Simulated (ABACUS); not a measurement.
Run report: Tb, single-point calculation at one volume of an equation of state (part 1 of 2)

The run: single-point calculation at one volume of an equation of state of Tb (Im-3m, 1 atom in the cell). Method and program: Kohn-Sham DFT of a periodic cell, PBE, PseudoDojo NC SR 0.4.1 PBE standard, lanthanides 3+ (f in core), spin-polarised (ABACUS 3.10.1).

The structure derives from an entry of the Crystallography Open Database. It belongs to a series of runs on one base structure; here: volume scaled by 0.98.

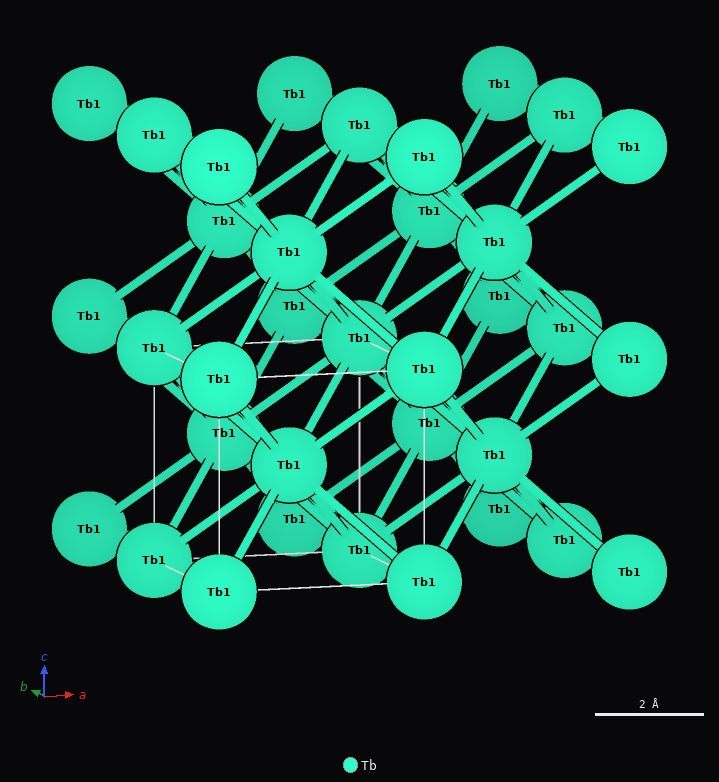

Figure 1. The structure as given in the input (ball-and-stick view of the cell 2 times as large as that of the calculation, set on its symmetry axes, repeated 2 × 2 × 2, seen slightly off an axis; atoms are numbered from 1 in the order of the input). Near neighbours in the crystal (not all of them lie inside the picture): Tb has 8 Tb at 3.46 Å.

Input
```
INPUT_PARAMETERS
suffix              Tb
calculation         scf
basis_type          pw
pseudo_dir          ./
symmetry            1
dft_functional      pbe
ecutwfc             50
pseudo_rcut         10
nspin               2
nbands              10
ks_solver           dav
smearing_method     fd
smearing_sigma      0.00367493
scf_thr             1e-08
scf_nmax            100
mixing_type         broyden
mixing_beta         0.4
cal_force           1
cal_stress          1
kpar                4
```

File STRU
```
ATOMIC_SPECIES
Tb 158.9254 Tb.upf

LATTICE_CONSTANT
1.8897261246

LATTICE_VECTORS
-1.9965096606 1.9965096606 1.9965096606
1.9965096606 -1.9965096606 1.9965096606
1.9965096606 1.9965096606 -1.9965096606

ATOMIC_POSITIONS
Direct

Tb
0.0
1
0.0000000000 0.0000000000 0.0000000000 1 1 1 mag 0
```

File KPT
```
K_POINTS
0
Gamma
9 9 9 0 0 0
```

Run on 4 threads of Intel Xeon (Granite Rapids), 192 GiB of memory available, shared host.

Launched with:
```bash
OMP_NUM_THREADS=1 mpirun -np 4 abacus > log
```

What the program printed
```
ABACUS v3.10.1

               Atomic-orbital Based Ab-initio Computation at UStc

 ------------------------------------------------------------------------------------

 READING GENERAL INFORMATION
                           global_out_dir = OUT.Tb/
                           global_in_card = INPUT
                               pseudo_dir = ./
                              orbital_dir =
                                    DSIZE = 4
                                    GSIZE = 1

 READING UNITCELL INFORMATION
                                    ntype = 1
                  lattice constant (Bohr) = 1.88973
              lattice constant (Angstrom) = 1

 READING ATOM TYPE 1
                               atom label = Tb
                      L=0, number of zeta = 1
                      L=1, number of zeta = 1
                      L=2, number of zeta = 1
             number of atom for this type = 1
               magnetization of element 1 = 0
          Autoset magnetism for this atom = 1

                        TOTAL ATOM NUMBER = 1
DIRECT COORDINATES
    atom                   x                   y                   z     mag                  vx                  vy                  vz
taud_Tb1            0.0000000000        0.0000000000        0.0000000000  1.0000        0.0000000000        0.0000000000        0.0000000000

                          Volume (Bohr^3) = 214.818
                             Volume (A^3) = 31.8327

 Lattice vectors: (Cartesian coordinate: in unit of a_0)
             -1.99651            +1.99651            +1.99651
             +1.99651            -1.99651            +1.99651
             +1.99651            +1.99651            -1.99651
 Reciprocal vectors: (Cartesian coordinate: in unit of 2 pi/a_0)
                   +0           +0.250437           +0.250437
            +0.250437                  +0           +0.250437
            +0.250437           +0.250437                  +0
 The esolver type has been set to : ksdft_pw

                PAO radial cut off (Bohr) = 10

 Read in pseudopotential file is Tb.upf
                     pseudopotential type = NC
          exchange-correlation functional = PBE
                 nonlocal core correction = 1
                        valence electrons = 11
                                     lmax = 3
                           number of zeta = 4
                     number of projectors = 7
                           L of projector = 0
                           L of projector = 0
                           L of projector = 1
                           L of projector = 1
                           L of projector = 2
                           L of projector = 2
                           L of projector = 3
     initial pseudo atomic orbital number = 10
 The readin total magnetization is 1

 SETUP THE ELECTRONS NUMBER
            electron number of element Tb = 11
      total electron number of element Tb = 11
            AUTOSET number of electrons:  = 11
                           occupied bands = 6
                                   NBANDS = 10
                                   NLOCAL = 9

 SETUP THE PLANE WAVE BASIS
 energy cutoff for charge/potential (unit:Ry) = 200
            fft grid for charge/potential = [ 30, 30, 30 ]
                        fft grid division = [ 1, 1, 1 ]
        big fft grid for charge/potential = [ 30, 30, 30 ]
                                     nbxx = 27000
                                     nrxx = 27000

 SETUP PLANE WAVES FOR CHARGE/POTENTIAL
                    number of plane waves = 10185
                         number of sticks = 637

 PARALLEL PW FOR CHARGE/POTENTIAL
     PROC   COLUMNS(POT)             PW
        1            637          10185
 --------------- sum -------------------
        1            637          10185
                            number of |g| = 134
                                  max |g| = 18.063
                                  min |g| = 0

----------- Double Check Mixing Parameters Begin ------------
mixing_type: broyden
mixing_beta: 0.4
mixing_gg0: 1
mixing_gg0_min: 0.1
mixing_beta_mag: 1.6
mixing_gg0_mag: 0
mixing_ndim: 8
----------- Double Check Mixing Parameters End ------------

 LATTICE VECTORS: (CARTESIAN COORDINATE: IN UNIT OF A0)
             -1.99651            +1.99651            +1.99651
             +1.99651            -1.99651            +1.99651
             +1.99651            +1.99651            -1.99651
                       right hand lattice = 1
                                   NORM_A = 3.45806
                                   NORM_B = 3.45806
                                   NORM_C = 3.45806
                           ALPHA (DEGREE) = 109.471
                           BETA  (DEGREE) = 109.471
                           GAMMA (DEGREE) = 109.471

 The lattice vectors have been changed (STRU_SIMPLE.cif)

(for optimal symmetric configuration:)
                             BRAVAIS TYPE = 2
                     BRAVAIS LATTICE NAME = 02. Cubic I (body-centered)
                                    ibrav = 2
                                    IBRAV = 2
                                  BRAVAIS = BODY CENTERED CUBIC
                       LATTICE CONSTANT A = 3.99302
Original cell was already a primitive cell.
                        ROTATION MATRICES = 48
              PURE POINT GROUP OPERATIONS = 48
                   SPACE GROUP OPERATIONS = 48
                              POINT GROUP = O_h
               POINT GROUP IN SPACE GROUP = O_h

 SETUP K-POINTS
                                    nspin = 2
                   Input type of k points = Monkhorst-Pack(Gamma)
                                   nkstot = 729
                       right hand lattice = 1
(for reciprocal lattice: )
                             BRAVAIS TYPE = 3
                     BRAVAIS LATTICE NAME = 03. Cubic F (face-centered)
                                    ibrav = 3
                       right hand lattice = 1
(for k-lattice: )
                             BRAVAIS TYPE = 3
                     BRAVAIS LATTICE NAME = 03. Cubic F (face-centered)
                                    ibrav = 3
                       right hand lattice = 1
                        ROTATION MATRICES = 48
                               nkstot_ibz = 35
K-POINTS REDUCTION ACCORDING TO SYMMETRY
     IBZ    DIRECT_X    DIRECT_Y    DIRECT_Z  WEIGHT  ibz2bz
       1  0.00000000  0.00000000  0.00000000  0.0014       0
       2 -0.11111111  0.11111111  0.00000000  0.0165       1
       3 -0.22222222  0.22222222  0.00000000  0.0165       2
       4 -0.33333333  0.33333333  0.00000000  0.0165       3
       5 -0.44444444  0.44444444  0.00000000  0.0165       4
       6 -0.22222222  0.11111111  0.11111111  0.0329      10
       7 -0.11111111 -0.22222222  0.33333333  0.0658      11
       8 -0.44444444  0.33333333  0.11111111  0.0658      12
       9  0.44444444  0.44444444  0.11111111  0.0329      13
      10 -0.22222222 -0.22222222  0.44444444  0.0329      20
      11  0.44444444  0.33333333  0.22222222  0.0658      21
      12  0.33333333  0.33333333  0.33333333  0.0110      30
      13 -0.11111111 -0.11111111  0.33333333  0.0110      91
      14 -0.11111111 -0.22222222  0.44444444  0.0329      92
      15  0.44444444  0.33333333  0.11111111  0.0329      93
      16 -0.11111111  0.11111111  0.11111111  0.0082      98
      17  0.44444444  0.22222222  0.22222222  0.0329     101
      18  0.33333333  0.33333333  0.22222222  0.0329     102
      19 -0.22222222  0.22222222  0.11111111  0.0329     106
      20 -0.33333333  0.33333333  0.11111111  0.0329     114
      21 -0.33333333  0.22222222  0.22222222  0.0329     115
      22 -0.44444444  0.44444444  0.11111111  0.0329     122
      23 -0.44444444  0.33333333  0.22222222  0.0658     123
      24  0.44444444  0.44444444  0.22222222  0.0329     131
      25  0.44444444  0.33333333  0.33333333  0.0329     132
      26  0.22222222  0.22222222  0.33333333  0.0110     182
      27 -0.22222222  0.22222222  0.22222222  0.0082     187
      28 -0.33333333  0.33333333  0.22222222  0.0329     195
      29 -0.44444444  0.44444444  0.22222222  0.0329     203
      30 -0.44444444  0.33333333  0.33333333  0.0329     204
[... 5 further k points ...]

                               nkstot now = 35
[... K-POINTS DIRECT COORDINATES: 35 rows ...]

           k-point number in this process = 9
       minimum distributed K point number = 8
[... stars of the k points ...]
                             nks(nspin=2) = 18
                          nkstot(nspin=2) = 70

[... K-POINTS CARTESIAN COORDINATES: 18 rows ...]

[... K-POINTS DIRECT COORDINATES: 18 rows ...]

 SETUP PLANE WAVES FOR WAVE FUNCTIONS
     energy cutoff for wavefunc (unit:Ry) = 50
              fft grid for wave functions = [ 30, 30, 30 ]
                    number of plane waves = 1865
                         number of sticks = 205

 PARALLEL PW FOR WAVE FUNCTIONS
     PROC   COLUMNS(POT)             PW
        1            205           1865
 --------------- sum -------------------
        1            205           1865

 SETUP NONLOCAL PSEUDOPOTENTIALS IN PLANE WAVE BASIS
 Tb non-local projectors:
 projector 1 L=0
 projector 2 L=0
 projector 3 L=1
 projector 4 L=1
 projector 5 L=2
 projector 6 L=2
 projector 7 L=3
      TOTAL NUMBER OF NONLOCAL PROJECTORS = 25

 Init Non-Local PseudoPotential table :
 Init Non-Local-Pseudopotential done.

                                     npwx = 1299

 Make real space PAO into reciprocal space.
       max mesh points in Pseudopotential = 1001
     dq(describe PAO in reciprocal space) = 0.01
                                    max q = 853

 number of pseudo atomic orbitals for Tb is 4
WARNING: norm of atomic wavefunction # 3 of atomic type Tb is 0.999439, renormalized
WARNING: norm of atomic wavefunction # 4 of atomic type Tb is 0.999197, renormalized

 -------------------------------------------
 SELF-CONSISTENT
 -------------------------------------------
                                 init_chg = atomic

 PW ALGORITHM --------------- ION=   1  ELEC=   1--------------------------------
 Notice: Threshold on eigenvalues was too large.
 hsover_error=0.11 > DRHO=0.00732836
 Origin diag ethr = 0.01
 New diag ethr = 6.66215e-05
          total magnetism (Bohr mag/cell) = 0.509815
       absolute magnetism (Bohr mag/cell) = 0.509899
                        nelec for spin up = 5.75491
                      nelec for spin down = 5.24509

 Density error is 0.00790987589786
                          Error Threshold = 6.66214931558e-05
----------------------------------------------------------
     Energy           Rydberg                 eV
----------------------------------------------------------
 E_KohnSham     -85.2826720499       -1160.3302805433
 E_Harris       -85.5361089792       -1163.7784668658
 E_Fermi        0.7815366105         10.6333510984
----------------------------------------------------------

 PW ALGORITHM --------------- ION=   1  ELEC=   2--------------------------------
          total magnetism (Bohr mag/cell) = 0.421296499034
       absolute magnetism (Bohr mag/cell) = 0.421296499034
                        nelec for spin up = 5.71064824952
                      nelec for spin down = 5.28935175048

 Density error is 0.00252157453723
                          Error Threshold = 7.19079627078e-05
----------------------------------------------------------
     Energy           Rydberg                 eV
----------------------------------------------------------
 E_KohnSham     -85.2850352107       -1160.3624329966
 E_Harris       -85.4310172710       -1162.3486208214
 E_Fermi        0.7788490771         10.5967853299
----------------------------------------------------------

 PW ALGORITHM --------------- ION=   1  ELEC=   3--------------------------------
          total magnetism (Bohr mag/cell) = 0.416037366276
       absolute magnetism (Bohr mag/cell) = 0.416037754006
                        nelec for spin up = 5.70801868314
                      nelec for spin down = 5.29198131686

 Density error is 0.000678781624568
                          Error Threshold = 2.29234048839e-05
----------------------------------------------------------
     Energy           Rydberg                 eV
----------------------------------------------------------
 E_KohnSham     -85.2850927328       -1160.3632156250
 E_Harris       -85.3758070169       -1161.5974467788
 E_Fermi        0.7775131736         10.5786094314
----------------------------------------------------------

 PW ALGORITHM --------------- ION=   1  ELEC=   4--------------------------------
          total magnetism (Bohr mag/cell) = 0.364063379509
       absolute magnetism (Bohr mag/cell) = 0.364069494749
                        nelec for spin up = 5.68203168975
                      nelec for spin down = 5.31796831025

 Density error is 3.08987011405e-05
                          Error Threshold = 6.17074204153e-06
----------------------------------------------------------
     Energy           Rydberg                 eV
----------------------------------------------------------
 E_KohnSham     -85.2852148387       -1160.3648769608
 E_Harris       -85.2788643872       -1160.2784746347
 E_Fermi        0.7752241905         10.5474662187
----------------------------------------------------------

 PW ALGORITHM --------------- ION=   1  ELEC=   5--------------------------------
          total magnetism (Bohr mag/cell) = 0.337449244888
       absolute magnetism (Bohr mag/cell) = 0.337449611929
                        nelec for spin up = 5.66872462244
                      nelec for spin down = 5.33127537756

 Density error is 8.03154596154e-06
                          Error Threshold = 2.80897283096e-07
----------------------------------------------------------
     Energy           Rydberg                 eV
----------------------------------------------------------
 E_KohnSham     -85.2852273761       -1160.3650475403
 E_Harris       -85.2832912799       -1160.3387056001
 E_Fermi        0.7751877195         10.5469700054
```
